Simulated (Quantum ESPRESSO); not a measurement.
## Magnetic state of BaMn2P2 from several starts

Does BaMn2P2 prefer parallel or opposed moments, or none?

Method: PBEsol; plane waves with GBRV 1.5 PBEsol potentials, no spin-orbit coupling, in Quantum ESPRESSO 7.5.

Experimental background.

“Nature of the Magnetic Order in BaMn2As2” (2009, arxiv:0907.4094) quotes from earlier work for BaMn2P2, tetragonal ThCr2Si2-type (quoted from earlier work): moment (ordered moment per Mn) 4.2 ± 0.1 μB [literature value cited for comparison; measurement temperature and sample form not stated …].

## 1. The structure

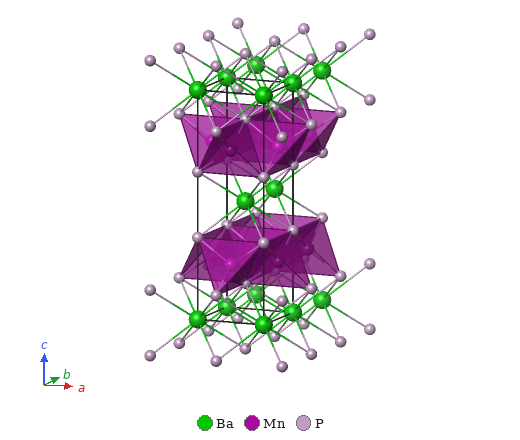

The cell as given, slightly off an axis (barium green, manganese purple, phosphorus pink). 1×2×1 cells are drawn. This picture shows the conventional cell, with its axes. Some periodic images of atoms are drawn too.

The cell comes from the Crystallography Open Database.

## 2. Run 1 (ferro ++)

The signs are those of the starting moments on the seeded atoms, the atoms that are given a moment.

File pw.in:

```
&CONTROL
  calculation = 'scf'
  prefix = 'pwscf'
  outdir = './tmp'
  pseudo_dir = './pseudo'
  disk_io = 'nowf'
/
&SYSTEM
  ibrav = 0
  celldm(1) = 8
  nat = 5
  ntyp = 3
  ecutwfc = 40
  ecutrho = 280
  nbnd = 38
  occupations = 'smearing'
  smearing = 'fd'
  degauss = 0.00367493
  nspin = 2
  starting_magnetization(1) = 0
  starting_magnetization(2) = 0.2333
  starting_magnetization(3) = 0
/
&ELECTRONS
  conv_thr = 1d-08
  electron_maxstep = 150
  mixing_beta = 0.3
/
ATOMIC_SPECIES
Ba    137.3270 ba_pbesol_v1.uspp.F.UPF
Mn     54.9380 mn_pbesol_v1.5.uspp.F.UPF
P      30.9738 p_pbesol_v1.5.uspp.F.UPF
CELL_PARAMETERS alat
  -0.4768015228196    0.4768015228196    1.5426070571086
   0.4768015228196   -0.4768015228196    1.5426070571086
   0.4768015228196    0.4768015228196   -1.5426070571086
ATOMIC_POSITIONS crystal
Ba      0.0000000000    0.0000000000    0.0000000000
Mn      0.7500000000    0.2500000000    0.5000000000
Mn      0.2500000000    0.7500000000    0.5000000000
P       0.3570000000    0.3570000000    0.0000000000
P       0.6430000000    0.6430000000    0.0000000000
K_POINTS automatic
10 10 10 0 0 0
```

Command:

```
$ OMP_NUM_THREADS=1 mpirun -n 4 pw.x -nk 4 -in pw.in > pw.out
```

Log:

```text
Program PWSCF v.7.5 starts

     Message from routine setup:
     using ibrav=0 with symmetry is DISCOURAGED, use correct ibrav instead

     K-points division:     npool     =       4
     Subspace diagonalization in iterative solution of the eigenvalue problem:

     G-vector sticks info
     --------------------
     sticks:   dense  smooth     PW     G-vecs:    dense   smooth      PW
     Sum        2957    1685    601                56809    24581    5149

     Using Slab Decomposition

     bravais-lattice index     =            0
     lattice parameter (alat)  =       8.0000  a.u.
     unit-cell volume          =     718.2250 (a.u.)^3
     number of atoms/cell      =            5
     number of atomic types    =            3
     number of electrons       =        50.00
     number of Kohn-Sham states=           38
     kinetic-energy cutoff     =      40.0000  Ry
     charge density cutoff     =     280.0000  Ry
     scf convergence threshold =      1.0E-08
     mixing beta               =       0.3000
     number of iterations used =            8  plain     mixing
     Exchange-correlation= SLA  PW   PSX  PSC
                           (   1   4  10   8   0   0   0)

     celldm(1)=   8.000000  celldm(2)=   0.000000  celldm(3)=   0.000000
     celldm(4)=   0.000000  celldm(5)=   0.000000  celldm(6)=   0.000000

     crystal axes: (cart. coord. in units of alat)
               a(1) = (  -0.476802   0.476802   1.542607 )
               a(2) = (   0.476802  -0.476802   1.542607 )
               a(3) = (   0.476802   0.476802  -1.542607 )

     reciprocal axes: (cart. coord. in units 2 pi/alat)
               b(1) = (  0.000000  1.048654  0.324127 )
               b(2) = (  1.048654  0.000000  0.324127 )
               b(3) = (  1.048654  1.048654  0.000000 )

     PseudoPot. # 1 for Ba read from file:
     ba_pbesol_v1.uspp.F.UPF
     Pseudo is Ultrasoft + core correction, Zval = 10.0
     Generated by new atomic code, or converted to UPF format
     Using radial grid of  907 points,  7 beta functions with:
                l(1) =   0
                l(2) =   0
                l(3) =   1
                l(4) =   1
                l(5) =   2
                l(6) =   2
                l(7) =   3
     Q(r) pseudized with  6 coefficients,  rinner =    1.700   1.700   1.700
                                                       1.700   1.700   1.700
                                                       1.700

     PseudoPot. # 2 for Mn read from file:
     mn_pbesol_v1.5.uspp.F.UPF
     Pseudo is Ultrasoft + core correction, Zval = 15.0
     Generated by new atomic code, or converted to UPF format
     Using radial grid of  859 points,  6 beta functions with:
                l(1) =   0
                l(2) =   0
                l(3) =   1
                l(4) =   1
                l(5) =   2
                l(6) =   2
     Q(r) pseudized with  8 coefficients,  rinner =    0.950   0.950   0.950
                                                       0.950   0.950

     PseudoPot. # 3 for P  read from file:
     p_pbesol_v1.5.uspp.F.UPF
     Pseudo is Ultrasoft + core correction, Zval =  5.0
     Generated by new atomic code, or converted to UPF format
     Using radial grid of  903 points,  6 beta functions with:
                l(1) =   0
                l(2) =   0
                l(3) =   1
                l(4) =   1
                l(5) =   2
                l(6) =   2
     Q(r) pseudized with  8 coefficients,  rinner =    1.300   1.300   1.300
                                                       1.300   1.300

     atomic species   valence    mass     pseudopotential
     Ba               10.00   137.32700     Ba( 1.00)
     Mn               15.00    54.93800     Mn( 1.00)
     P                 5.00    30.97380     P ( 1.00)

     Starting magnetic structure
     atomic species   magnetization
     Ba              0.000
     Mn              0.233
     P               0.000

     16 Sym. Ops., with inversion, found

   Cartesian axes

     site n.     atom                  positions (alat units)
         1        Ba     tau(   1) = (   0.0000000   0.0000000   0.0000000  )
         2        Mn     tau(   2) = (   0.0000000   0.4768015   0.7713035  )
         3        Mn     tau(   3) = (   0.4768015   0.0000000   0.7713035  )
         4        P      tau(   4) = (  -0.0000000   0.0000000   1.1014214  )
         5        P      tau(   5) = (  -0.0000000  -0.0000000   1.9837927  )

     number of k points=   102  Fermi-Dirac smearing, width (Ry)=  0.0037

     Number of k-points >= 100: set verbosity='high' to print them.

     Dense  grid:    56809 G-vectors     FFT dimensions: (  72,  72,  72)

     Smooth grid:    24581 G-vectors     FFT dimensions: (  60,  60,  60)

     Check: negative core charge=   -0.000025
     Generating pointlists ...
     new r_m :   0.3324 (alat units)  2.6592 (a.u.) for type    1
     new r_m :   0.2392 (alat units)  1.9138 (a.u.) for type    2
     new r_m :   0.2392 (alat units)  1.9138 (a.u.) for type    3

     Initial potential from superposition of free atoms

     starting charge      48.9857, renormalised to      50.0000

     negative rho (up, down):  4.909E-02 4.910E-02
     Starting wfcs are   47 randomized atomic wfcs

     Self-consistent Calculation

     iteration #  1     ecut=    40.00 Ry     beta= 0.30
     Davidson diagonalization with overlap
     ethr =  1.00E-02,  avg # of iterations =  3.9

     negative rho (up, down):  4.710E-02 4.713E-02

     total energy              =    -522.92616529 Ry
     estimated scf accuracy    <       2.00472854 Ry

     total magnetization       =     5.15 Bohr mag/cell
     absolute magnetization    =     5.52 Bohr mag/cell

     iteration #  2     ecut=    40.00 Ry     beta= 0.30
     Davidson diagonalization with overlap
     ethr =  4.01E-03,  avg # of iterations =  2.4

     negative rho (up, down):  4.675E-02 4.680E-02

     total energy              =    -522.97013160 Ry
     estimated scf accuracy    <       4.77918058 Ry

     total magnetization       =     3.98 Bohr mag/cell
     absolute magnetization    =     4.80 Bohr mag/cell

     iteration #  3     ecut=    40.00 Ry     beta= 0.30
     Davidson diagonalization with overlap
     ethr =  4.01E-03,  avg # of iterations =  1.4

     negative rho (up, down):  4.533E-02 4.547E-02

     total energy              =    -523.48124107 Ry
     estimated scf accuracy    <       0.11291034 Ry

     total magnetization       =     5.66 Bohr mag/cell
     absolute magnetization    =     6.12 Bohr mag/cell

     [... further iterations left out ...]

     iteration # 17     ecut=    40.00 Ry     beta= 0.30
     Davidson diagonalization with overlap
     ethr =  1.97E-10,  avg # of iterations =  4.4

     negative rho (up, down):  4.377E-02 4.400E-02

     total energy              =    -523.50002247 Ry
     estimated scf accuracy    <       0.00000003 Ry

     total magnetization       =     5.05 Bohr mag/cell
     absolute magnetization    =     5.72 Bohr mag/cell

     iteration # 18     ecut=    40.00 Ry     beta= 0.30
     Davidson diagonalization with overlap
     ethr =  6.35E-11,  avg # of iterations =  4.6

     negative rho (up, down):  4.377E-02 4.401E-02

     total energy              =    -523.50002014 Ry
     estimated scf accuracy    <       0.00000006 Ry

     total magnetization       =     5.03 Bohr mag/cell
     absolute magnetization    =     5.70 Bohr mag/cell

     iteration # 19     ecut=    40.00 Ry     beta= 0.30
     Davidson diagonalization with overlap
     ethr =  6.35E-11,  avg # of iterations =  5.4

     negative rho (up, down):  4.377E-02 4.401E-02

     total energy              =    -523.50002433 Ry
     estimated scf accuracy    <       0.00000004 Ry

     total magnetization       =     5.06 Bohr mag/cell
     absolute magnetization    =     5.73 Bohr mag/cell

     iteration # 20     ecut=    40.00 Ry     beta= 0.30
     Davidson diagonalization with overlap
     ethr =  6.35E-11,  avg # of iterations =  4.0

     negative rho (up, down):  4.377E-02 4.401E-02

     Magnetic moment per site  (integrated on atomic sphere of radius R)
     atom   1 (R=0.332)  charge=  7.8984  magn= -0.0006
     atom   2 (R=0.239)  charge= 13.1158  magn=  2.4831
     atom   3 (R=0.239)  charge= 13.1158  magn=  2.4831
     atom   4 (R=0.239)  charge=  3.0307  magn= -0.1034
     atom   5 (R=0.239)  charge=  3.0307  magn= -0.1034

     End of self-consistent calculation

     Number of k-points >= 100: set verbosity='high' to print the bands.

     the Fermi energy is    10.1472 ev

!    total energy              =    -523.50002507 Ry
     estimated scf accuracy    <          6.3E-10 Ry
     smearing contrib. (-TS)   =      -0.00349224 Ry
     internal energy E=F+TS    =    -523.49653283 Ry

     The total energy is F=E-TS. E is the sum of the following terms:
     one-electron contribution =    -369.45450927 Ry
     hartree contribution      =     202.90596170 Ry
     xc contribution           =     -91.85313097 Ry
     ewald contribution        =    -265.09485429 Ry

     total magnetization       =     5.05 Bohr mag/cell
     absolute magnetization    =     5.72 Bohr mag/cell

     convergence has been achieved in  20 iterations

=------------------------------------------------------------------------------=
   JOB DONE.
=------------------------------------------------------------------------------=
```

Run time: 7.4 min. Hardware: 4 MPI ranks of Arm Neoverse V2, shared host; peak memory 1 GiB; 30 min of CPU time.

Spin moment in the atom's sphere by atom:

```
atom  spin moment in the atom's sphere (μB)
 Ba1                                   0.00
 Mn2                                   2.48
 Mn3                                   2.48
  P4                                  -0.10
  P5                                  -0.10
```

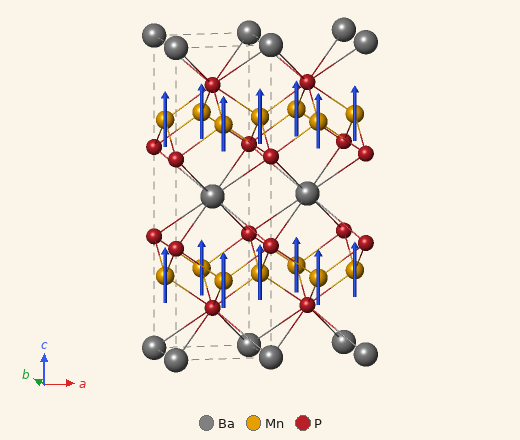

Spin moment in the atom's sphere as arrows, the longest 2.48 μB. Up and down stand for the sign. Arrows give size and sign along the axis of quantisation, drawn up and down the page. 2×1×1 conventional cells are drawn. Some periodic images of atoms are drawn too.

Numbers from this step:

- smearing term TS: 0.04751 eV
- magnetization: 5.046 μB
- absolute magnetization: 5.718 μB
- final state: ferromagnetic

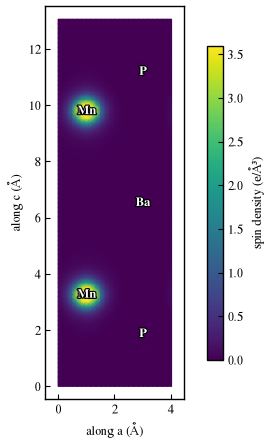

Spin density in the ac plane of the conventional cell at fractional y = 0.000, with atoms of Ba and Mn and P within 0.2 Å of it. The map starts off the cell's origin, so that atoms lie inside it.

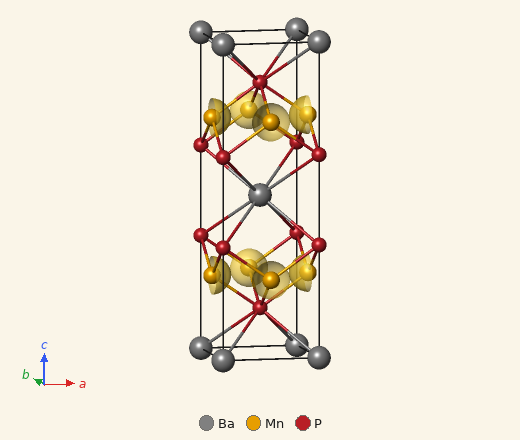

Surface of spin density = 0.3 e/Å³, which holds about 70 % of the integral of its size.

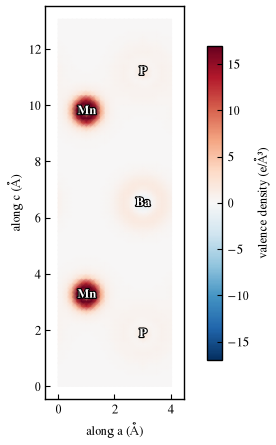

Valence density in the ac plane of the conventional cell at fractional y = 0.000, with atoms of Ba and Mn and P within 0.2 Å of it. It is the smooth field of the valence electrons, not physical close to the nuclei. The map starts off the cell's origin, so that atoms lie inside it.

(Part 1 of 3 ends here.)

[Logs and program files are shortened in this print: banners, set-up blocks, solver, clock and traceback lines can be left out without a mark of their own.]

[Logs are printed without paths, hosts, clocks, repeated set-up lines and the standing remarks that a program may print on its own settings, such as how far it seeks lower states.]

[Hosts, paths, dates, database ids (printed as entryN), source tags and the programs' standing remarks are cut or masked in the printed files.]

[Where a cell is said to come from a database of computed structures, the database is the Materials Project.]
